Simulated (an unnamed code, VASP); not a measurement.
# Cross-check of HgSe between VASP and the unnamed code

Aim: how closely do two programs agree when they are given the same cell, functional and k mesh?

Calculated with the unnamed code; plane waves, with VASP 6.6.1 beside it; zone-centre phonons at PBEsol.

## Step 1: The structure

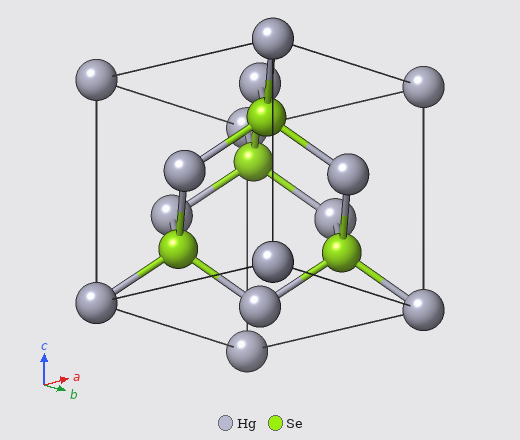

Start, viewed from a free direction; mercury light grey, selenium green. This picture shows the conventional cell, with its axes. Bonds to atoms that aren't drawn are left out. Some periodic images of atoms are drawn too.

## Step 2: unnamed code: zone-centre phonons, PBEsol

The unnamed code runs on its default PAW (the set named soft_2) files.

Second derivatives magnify differences that forces hide, and they need a tight electronic threshold.

input.yaml

```yaml
crystal:
  lattice:
    - [0.0, 3.1027696692, 3.1027696692]
    - [3.1027696692, 0.0, 3.1027696692]
    - [3.1027696692, 3.1027696692, 0.0]
  atoms:
    - { symbol: Hg, position: [0.0, 0.0, 0.0] }
    - { symbol: Se, position: [0.75, 0.75, 0.75] }
hamiltonian:
  xc: pbesol
  pseudopotentials: { kind: paw }
kpoints:
  mp_grid: { grid: [12, 12, 12] }
scf:
  occupations: { method: gaussian, width: 0.05 }
phonons:
  method: dfpt
  qpoints: [[0, 0, 0]]
```

Command:

```bash
$ dft run input.yaml --threads 4 --pin off --max-ram 9216MiB --backend cpu --events-out ev --progress --plain --runs-dir out
```

Numbers of over 12 decimals in the logs are rounded to 6 here.

Output:

```text
zone centre: on kpoints.mp_grid the ground state, and the responses unless they are solved on pairs of k-points, stand on 163 of the mesh's 1728 k-points, reduced under 8 symmetry operations, with k and −k counted as one. Each operation leaves every solved displacement unchanged or reverses it
Engine: dft, aarch64-unknown-linux-gnu
Pseudopotentials: kind: paw
Pseudopotential: Hg, paw, valence charge 20, recommended cutoff 420 eV (normal), Hg.paw
Pseudopotential: Se, paw, valence charge 16, recommended cutoff 420 eV (normal), Se.paw
Functional definition: PBEsol
  exchange = pbesol_x
  correlation = pbesol_c
Crystal: 2 atoms, lattice volume = 59.742 Å³
Basis set: ecut = 420 eV, 1211 PW (Γ), exchange–correlation on 60×60×60 points (8 copies of the dense FFT grid, shifted against one another)
Bands: 22, of which v1, the nominal top of the filled ones, is band 18 counted from 1 (17 counted from 0)
Symmetry: 24 space group operations
k-points: 163 of 1728 (irreducible under 8 space group operations, time reversal used)
Non-local potential: Hg, projectors of the file, l = 0: 3, l = 1: 2, l = 2: 2, l = 3: 1
Non-local potential: Se, projectors of the file, l = 0: 2, l = 1: 2, l = 2: 3, l = 3: 1
PAW form: soft (Blöchl's): semilocal exchange-correlation on the pseudo side does not see the compensation charge
PAW frozen core: Hg, regenerated for the run's functional, and the local potential with it (the file was generated under x = pbe(κ = 0.804, μ = 0.219515), c = pbe(β = 0.066725))
PAW frozen core: Se, regenerated for the run's functional, and the local potential with it (the file was generated under x = pbe(κ = 0.804, μ = 0.219515), c = pbe(β = 0.066725))
PAW one-centre angular grid: Hg, 590 points (default); XC on 64 Gauss nodes
PAW one-centre angular grid: Se, 590 points (default); XC on 64 Gauss nodes
Initial density: superposition of atomic densities (neutral atoms: chi_scale 0, normalization atom), corrected by the library's trained network
Initial wavefunctions: pseudopotential atomic-orbital guess
Functional: x = pbesol(κ = 0.804, μ = 0.123457), c = pbesol(β = 0.046)
SCF iter   1: F=—  HF=-19092.621381 eV  |F-HF|=—  |Δ(HF+E_count)|=         —  Δρ=3.40e-3  dr2=1.14e-2  ethr=1.77e-3  ⟨swp⟩=6.0  Hψ=15588  notcnv=0
preconditioner: auto → none  [insulator: Δε(μ)=0.297 eV  Ē_g=10.927 eV  σ=0.050 eV  W_gap=0.71  n_scr=14 (ndim 8)  ℏωp=20.4 eV  f_vac=0.212  D(μ)=0.05/eV (n_scr^D=0)  ε∞_Penn≈4.5]
SCF iter   2: F=—  HF=-19092.618987 eV  |F-HF|=—  |Δ(HF+E_count)|=   2.39e-3  Δρ=1.05e-3  dr2=4.99e-4  ethr=3.16e-5  ⟨swp⟩=2.0  Hψ=7009  notcnv=0
SCF iter   3: F=—  HF=-19092.619029 eV  |F-HF|=—  |Δ(HF+E_count)|=   4.21e-5  Δρ=5.34e-4  dr2=1.27e-4  ethr=1.38e-6  ⟨swp⟩=2.0  Hψ=5869  notcnv=0
SCF iter   4: F=—  HF=-19092.619090 eV  |F-HF|=—  |Δ(HF+E_count)|=   6.13e-5  Δρ=2.62e-4  dr2=4.05e-5  ethr=3.53e-7  ⟨swp⟩=2.0  Hψ=4891  notcnv=0
SCF iter   5: F=—  HF=-19092.619102 eV  |F-HF|=—  |Δ(HF+E_count)|=   1.17e-5  Δρ=5.64e-5  dr2=1.76e-6  ethr=1.12e-7  ⟨swp⟩=2.0  Hψ=4891  notcnv=0
SCF iter   6: F=—  HF=-19092.619107 eV  |F-HF|=—  |Δ(HF+E_count)|=   5.12e-6  Δρ=9.99e-6  dr2=5.20e-8  ethr=4.89e-9  ⟨swp⟩=2.0  Hψ=5054  notcnv=0
SCF iter   7: F=—  HF=-19092.619107 eV  |F-HF|=—  |Δ(HF+E_count)|=   1.39e-7  Δρ=1.12e-6  dr2=7.97e-10  ethr=1.44e-10  ⟨swp⟩=2.0  Hψ=5728  notcnv=0
SCF iter   8: F=—  HF=-19092.619107 eV  |F-HF|=—  |Δ(HF+E_count)|=   1.06e-9  Δρ=2.44e-7  dr2=2.38e-11  ethr=2.21e-12  ⟨swp⟩=2.1  Hψ=5632  notcnv=0
SCF iter   9: F=-19092.619107 eV  HF=-19092.619107 eV  |F-HF|=0.00e0  |Δ(HF+E_count)|=  3.27e-11  Δρ=1.12e-8  dr2=4.96e-14  ethr=1.00e-12  ⟨swp⟩=5.9  Hψ=15128  notcnv=0
SCF 1 converged in 9 iterations: F = -19092.619107 eV  dr2 = 4.96e-14
  greatest PAW one-centre occupation: 1.000 electrons in one spin orbital (limit 2), on the Hg atom at site 0 (counted from 0), in its partial waves of l = 0
DFPT response loops at Γ: preconditioner auto → none (partly filled bands, converged f_vac=0.204); β = 0.50; Broyden in place of MSR1
SCF converged after 9 iterations
Free energy (F): -19092.619107 eV
Harris-Foulkes:  -19092.619107 eV  (|F-HF|=0.00e0)
Internal energy: -19092.619050 eV  (E = F + TS)
E sigma→0 (E₀):  -19092.619079 eV
Entropy (-TS):   -0.000057 eV (-0.029 meV/atom)
Fermi energy:    7.767034 eV
--- Per-component energies (eV) ---
  E_band       = -903.330506
  E_kinetic    = 720.274236
  E_local      = -5924.018838  (includes V_loc(G=0)·N_el)
  E_nonlocal   = -515.330749
  E_hartree    = 2699.700163
  E_xc         = -320.858069
  E_vxc        = -357.920830  (∫ρ·V_xc dr)
  E_paw        = -11668.676585  (= ΣΔE_a)
  E_vpaw       = -225.734939  (= ΣTr[D̂ρ^β])
  E_aug_tail   = 0.000291  (compensation charges beyond the density's cutoff)
  E_ewald      = -4085.046601
  E_core_change = 1.337102  (= ΣΔE_core)
  E_smearing   = -0.000057  (= −TS)
  E_closure    = 0.000000  (closes the sum)
  Σ components = -19092.619107   (vs F -19092.619107, Δ=0.00e0)
--- Band table (eV; the first three rows and the last of 163) ---
  k-point 0: bands = [... 14 lower, 1.5784, 6.6504, 7.7473, 7.7473, 7.7473, 13.2480, 13.2480, 13.2480]
  k-point 1: bands = [... 14 lower, 1.5773, 6.2323, 7.6816, 7.6816, 8.0562, 13.0169, 13.3427, 13.3427]
  k-point 2: bands = [... 14 lower, 1.5763, 5.4548, 7.5095, 7.5095, 8.4799, 12.7974, 13.5732, 13.5732]
  k-point 162: bands = [... 14 lower, 2.0987, 2.7564, 5.2868, 5.5335, 11.1560, 12.8171, 13.6869, 15.1260]
--- Phonons (Γ-DFPT): 2 representative perturbations + reference, on 163 of 1728 k-points (Σ response iterations 6) ---
  k mesh reduced under 8 symmetry operations, with k and −k counted as one. Each operation leaves every solved displacement unchanged or reverses it
  ASR residual: 8.670e-6 → 0.000e0 eV/Å²; symmetrization residual: 5.718e-6 eV/Å²
  ASR residual per site (eV/Å²): 8.67e-6 6.03e-6
  Γ frequencies (cm⁻¹): 0.00 0.00 0.00 113.50 113.50 113.50
  non-analytic LO–TO correction: not included (Born effective charges unavailable; polar crystals: no LO–TO splitting at Γ)
--- Phonons (arbitrary-q DFPT): 1 explicit q-point ---
  q = [0, 0, 0] (of the zone-centre solve; hermiticity 4.26e-6, symmetrization 6.07e-13): 0.00 0.00 0.00 113.50 113.50 113.50
  sum rule: each row above includes the acoustic sum rule's correction from the zone centre's row sums; it moved no ω² by more than (0.14 cm⁻¹)²
```

Wall time 16 s (4 threads of Arm Neoverse V1, shared host); peak memory 0.82 GiB.

## Step 3: VASP: zone-centre phonons, PBEsol

The same cell, functional, mesh and smearing now go to VASP, with its own data sets and cutoff.

Lines of VASP's logs that name or quote its potential files are left out.

INCAR

```
SYSTEM = HgSe
PREC = Accurate
ENCUT = 500
EDIFF = 1E-08
NELM = 100
ISMEAR = 0
SIGMA = 0.05
LREAL = .FALSE.
ALGO = Normal
GGA = PS
NBANDS = 15
LORBIT = 11
LWAVE = .FALSE.
LCHARG = .FALSE.
KPAR = 4
IBRION = 8
ISIF = 2
```

POSCAR

```
HgSe
1.0
    0.0000000000      3.1027696692      3.1027696692
    3.1027696692      0.0000000000      3.1027696692
    3.1027696692      3.1027696692      0.0000000000
Hg Se
1 1
Direct
    0.0000000000      0.0000000000      0.0000000000
    0.7500000000      0.7500000000      0.7500000000
```

KPOINTS

```
Automatic mesh
0
Gamma
12 12 12
0 0 0
```

PAW data sets: Hg and Se (PBE family, release 64).

Command:

```bash
$ mpirun -np 4 vasp_std
```

Output:

```text
[banner, memory and clock lines left out]
running    4 mpi-ranks, on    1 nodes
 distrk:  each k-point on    1 cores,    4 groups
 distr:  one band on    1 cores,    1 groups

 POSCAR found type information on POSCAR HgSe
 POSCAR found :  2 types and       2 ions
|                                                                             |
|               ----> ADVICE to this user running VASP <----                  |
|                                                                             |
|     You enforced a specific xc type in the INCAR file but a different       |
|     [... a line on the potential file left out ...]
|     I HOPE YOU KNOW WHAT YOU ARE DOING!                                     |
|                                                                             |

 LDA part: xc-table for (Slater+PW92), standard interpolation
 POSCAR, INCAR and KPOINTS ok, starting setup
 FFT: planning ... GRIDC
 FFT: planning ... GRID_SOFT
 FFT: planning ... GRID
 WAVECAR not read
 entering main loop
       N       E                     dE             d eps       ncg     rms          rms(c)
DAV:   1     0.106686903800E+03    0.10669E+03   -0.82625E+03  2176   0.103E+03
DAV:   2    -0.963927248787E+00   -0.10765E+03   -0.10087E+03  2517   0.246E+02
DAV:   3    -0.509473587415E+01   -0.41308E+01   -0.41180E+01  2580   0.492E+01
DAV:   4    -0.511201755088E+01   -0.17282E-01   -0.17281E-01  2678   0.333E+00
DAV:   5    -0.511211075098E+01   -0.93200E-04   -0.93200E-04  2755   0.219E-01    0.679E+00
DAV:   6    -0.481647858882E+01    0.29563E+00   -0.53408E-01  2937   0.108E+01    0.547E+00
DAV:   7    -0.480499527531E+01    0.11483E-01   -0.11011E-01  2349   0.249E+00    0.258E+00
DAV:   8    -0.480260214784E+01    0.23931E-02   -0.13258E-02  2594   0.146E+00    0.176E-01
DAV:   9    -0.480234210887E+01    0.26004E-03   -0.16131E-03  2643   0.588E-01    0.549E-02
DAV:  10    -0.480233263157E+01    0.94773E-05   -0.14693E-04  2531   0.148E-01    0.301E-02
DAV:  11    -0.480234072523E+01   -0.80937E-05   -0.45776E-05  2482   0.781E-02    0.258E-02
DAV:  12    -0.480233867434E+01    0.20509E-05   -0.81676E-06  2643   0.387E-02    0.706E-03
DAV:  13    -0.480233871171E+01   -0.37374E-07   -0.46847E-07  2496   0.479E-03    0.669E-03
DAV:  14    -0.480233876552E+01   -0.53806E-07   -0.36948E-08  2552   0.214E-03    0.266E-03
DAV:  15    -0.480233873967E+01    0.25847E-07   -0.84842E-08  2398   0.218E-03    0.140E-03
DAV:  16    -0.480233872625E+01    0.13423E-07   -0.15868E-08  2041   0.147E-03    0.691E-04
DAV:  17    -0.480233871790E+01    0.83489E-08   -0.12991E-08  1452   0.957E-04
   1 F= -.48023387E+01 E0= -.48023101E+01  d E =-.571515E-04
 Linear response reoptimize wavefunctions to high precision
DAV:   1    -0.480233871532E+01    0.25750E-08   -0.18028E-09  1955   0.337E-04
DAV:   2    -0.480233871530E+01    0.25693E-10   -0.92147E-11  1185   0.683E-05
 Linear response DOF=           2
 Linear response progress:
  Degree of freedom:   1/  2
       N       E                     dE             d eps       ncg     rms          rms(c)
RMM:   1    -0.380155876732E+00   -0.38016E+00   -0.15373E-01 13645   0.276E+00
RMM:   2    -0.378495318173E+00    0.16606E-02   -0.18030E-03 12723   0.302E-01    0.119E-01
RMM:   3    -0.377989438385E+00    0.50588E-03   -0.48904E-05 13643   0.425E-02    0.726E-02
RMM:   4    -0.377450340227E+00    0.53910E-03   -0.54881E-05 13719   0.433E-02    0.106E-02
RMM:   5    -0.377452123033E+00   -0.17828E-05   -0.25444E-06 14386   0.961E-03    0.110E-03
RMM:   6    -0.377446452063E+00    0.56710E-05   -0.61856E-08 14412   0.137E-03    0.651E-04
RMM:   7    -0.377445891839E+00    0.56022E-06   -0.38463E-08 13900   0.966E-04    0.113E-04
RMM:   8    -0.377446368740E+00   -0.47690E-06    0.15574E-09 14273   0.207E-04    0.642E-05
RMM:   9    -0.377446381897E+00   -0.13157E-07    0.22415E-09 13942   0.114E-04    0.958E-06
RMM:  10    -0.377446413350E+00   -0.31453E-07    0.59819E-09 14909   0.308E-05    0.227E-06
RMM:  11    -0.377446419949E+00   -0.65985E-08    0.61136E-09 12687   0.187E-05    0.793E-07
 first order change of Fermi-energy  -0.10479E-03
 force on displaced ion       1 direction 1 :  -2.837   0.000   0.000
 Linear response progress:
  Degree of freedom:   2/  2
       N       E                     dE             d eps       ncg     rms          rms(c)
RMM:   1    -0.822754911125E-01   -0.82275E-01    0.85480E-02 20653   0.140E+00
RMM:   2    -0.829062252887E-01   -0.63073E-03   -0.13623E-03 12884   0.267E-01    0.136E-01
RMM:   3    -0.829413890552E-01   -0.35164E-04   -0.42774E-05 13724   0.418E-02    0.775E-02
RMM:   4    -0.830975411962E-01   -0.15615E-03   -0.37847E-05 13707   0.384E-02    0.837E-03
RMM:   5    -0.831198683363E-01   -0.22327E-04   -0.11916E-06 13927   0.608E-03    0.207E-03
RMM:   6    -0.831175435814E-01    0.23248E-05   -0.11863E-08 13962   0.144E-03    0.542E-04
RMM:   7    -0.831183106814E-01   -0.76710E-06   -0.92963E-09 13753   0.811E-04    0.130E-04
RMM:   8    -0.831183674049E-01   -0.56724E-07   -0.44369E-09 13282   0.184E-04    0.324E-05
RMM:   9    -0.831184122073E-01   -0.44802E-07    0.82147E-10 13354   0.669E-05    0.148E-05
RMM:  10    -0.831184793977E-01   -0.67190E-07    0.17374E-09 14067   0.213E-05    0.352E-06
RMM:  11    -0.831184819903E-01   -0.25925E-08   -0.45504E-09 12412   0.101E-05    0.900E-07
 first order change of Fermi-energy   0.29769E-03
 force on displaced ion       2 direction 1 :  -2.839   0.000   0.000
 Linear response finished
```

OUTCAR, selected parts (step 3):

```text
ion  position               nearest neighbor table
   1  0.000  0.000  0.000-   2 2.69   2 2.69   2 2.69   2 2.69
   2  0.750  0.750  0.750-   1 2.69   1 2.69   1 2.69   1 2.69

  LATTYP: Found a face centered cubic cell.
 ALAT       =     6.2055393384

 Subroutine GETGRP returns: Found 24 space group operations
 (whereof 24 operations were pure point group operations)

The static configuration has the point symmetry T_d .

 Found     72 irreducible k-points:

   k-points           NKPTS =     72   k-points in BZ     NKDIM =     72   number of bands    NBANDS=     15

   dimension x,y,z NGX =    32 NGY =   32 NGZ =   32
   dimension x,y,z NGXF=    64 NGYF=   64 NGZF=   64

   ENCUT  =  500.0 eV  36.75 Ry    6.06 a.u.   8.00  8.00  8.00*2*pi/ulx,y,z

   NELECT =      18.0000    total number of electrons

 k-points in reciprocal lattice and weights: Automatic mesh
   0.00000000  0.00000000  0.00000000       0.001
   0.08333333  0.00000000  0.00000000       0.005
   0.16666667  0.00000000  0.00000000       0.005
   0.25000000  0.00000000  0.00000000       0.005
   0.33333333  0.00000000  0.00000000       0.005
   0.41666667  0.00000000  0.00000000       0.005
   0.50000000  0.00000000  0.00000000       0.002
   0.08333333  0.08333333  0.00000000       0.003
   0.16666667  0.08333333  0.00000000       0.014
[...]
-0.33333333  0.50000000  0.16666667       0.007
  -0.25000000  0.50000000  0.25000000       0.003

 average (electrostatic) potential at core
       1 -41.5447       2 -56.8644

  Total       -0.5262984     -0.5262984     -0.5262984      0.0000000     -0.0000000     -0.0000000
  in kB      -14.1144524    -14.1144524    -14.1144524      0.0000000     -0.0000000     -0.0000000
  external PRESSURE =     -14.1144524 kB  Pullay stress =       0.0000000 kB

  energy-cutoff  :      500.00
  volume of cell :       59.74
      direct lattice vectors                 reciprocal lattice vectors
     0.000000000  3.102769669  3.102769669    -0.161146348  0.161146348  0.161146348
     3.102769669  0.000000000  3.102769669     0.161146348 -0.161146348  0.161146348
     3.102769669  3.102769669  0.000000000     0.161146348  0.161146348 -0.161146348

 POSITION                                       TOTAL-FORCE (eV/Angst)
 -----------------------------------------------------------------------------------
      0.00000      0.00000      0.00000        -0.000000      0.000000     -0.000000
      4.65415      4.65415      4.65415         0.000000     -0.000000      0.000000
 -----------------------------------------------------------------------------------
    total drift:                               -0.000000     -0.000000     -0.000000

 Eigenvectors and eigenvalues of the dynamical matrix
 ----------------------------------------------------

   1 f  =    3.498914 THz    21.984323 2PiTHz  116.711199 cm-1    14.470338 meV
             X         Y         Z           dx          dy          dz
      0.000000  0.000000  0.000000    -0.531346    0.000000    0.000000
      4.654155  4.654155  4.654155     0.847155    0.000000    0.000000

   2 f  =    3.498914 THz    21.984323 2PiTHz  116.711199 cm-1    14.470338 meV
             X         Y         Z           dx          dy          dz
      0.000000  0.000000  0.000000     0.000000    0.531346    0.000000
      4.654155  4.654155  4.654155     0.000000   -0.847155    0.000000

   3 f  =    3.498914 THz    21.984323 2PiTHz  116.711199 cm-1    14.470338 meV
             X         Y         Z           dx          dy          dz
      0.000000  0.000000  0.000000     0.000000    0.000000   -0.531346
      4.654155  4.654155  4.654155     0.000000    0.000000    0.847155

   4 f/i=    0.000485 THz     0.003049 2PiTHz    0.016187 cm-1     0.002007 meV
             X         Y         Z           dx          dy          dz
      0.000000  0.000000  0.000000     0.000000   -0.847155    0.000000
      4.654155  4.654155  4.654155     0.000000   -0.531346    0.000000

   5 f/i=    0.000485 THz     0.003049 2PiTHz    0.016187 cm-1     0.002007 meV
             X         Y         Z           dx          dy          dz
      0.000000  0.000000  0.000000     0.000000    0.000000    0.847155
      4.654155  4.654155  4.654155     0.000000    0.000000    0.531346

   6 f/i=    0.000485 THz     0.003049 2PiTHz    0.016187 cm-1     0.002007 meV
             X         Y         Z           dx          dy          dz
      0.000000  0.000000  0.000000    -0.847155    0.000000    0.000000
      4.654155  4.654155  4.654155    -0.531346    0.000000    0.000000

 ELASTIC MODULI CONTR FROM IONIC RELAXATION (kBar)
 Direction    XX          YY          ZZ          XY          YZ          ZX
 --------------------------------------------------------------------------------
 XX          -0.0000     -0.0000     -0.0000     -0.0000     -0.0000     -0.0000
 YY          -0.0000     -0.0000     -0.0000     -0.0000     -0.0000      0.0000
 ZZ          -0.0000     -0.0000     -0.0000     -0.0000     -0.0000     -0.0000
 XY          -0.0000     -0.0000     -0.0000   -130.4729      0.0000      0.0000
 YZ          -0.0000     -0.0000     -0.0000      0.0000   -130.4729      0.0000
 ZX          -0.0000      0.0000     -0.0000      0.0000      0.0000   -130.4729
 --------------------------------------------------------------------------------
```

## Step 4: Side by side

Known differences besides the PAW data sets themselves: the data sets hold 36 valence electrons in the unnamed code (default PAW (the set named soft_2) files) and 18 in VASP; the cutoff is 420 eV in the unnamed code and 500 eV in VASP; the unnamed code makes its cores anew for this functional, VASP keeps those of its PBE data sets; VASP leaves aspherical gradient terms in its spheres out (LASPH is not set), the unnamed code keeps them. Total energies have different zeros and are not compared.

Both answers:

```csv
quantity,unnamed code,VASP,difference
mode 4 to 6 (cm⁻¹),113.5,116.7,-2.75 %
```

## Step 5: Outcome

```
difference in mode 4 to 6 (zone-centre phonons, PBEsol) : -2.8 %
```

The difference in mode 4 to 6 is -2.8 % (zone-centre phonons, PBEsol), within the 3 % picked in this series as the mark of a large difference. Differences of this kind measure data sets and numerical settings, not the functional's error against experiment.

[Lines on the potential files, build, host, timing and source positions are cut from VASP's logs without a mark.]

[Logs are printed without paths, hosts, clocks, repeated set-up lines and the standing remarks that a program may print on its own settings, such as how far it seeks lower states.]

[Hosts, paths, dates, database ids (printed as entryN), source tags and the programs' standing remarks are cut or masked in the printed files.]
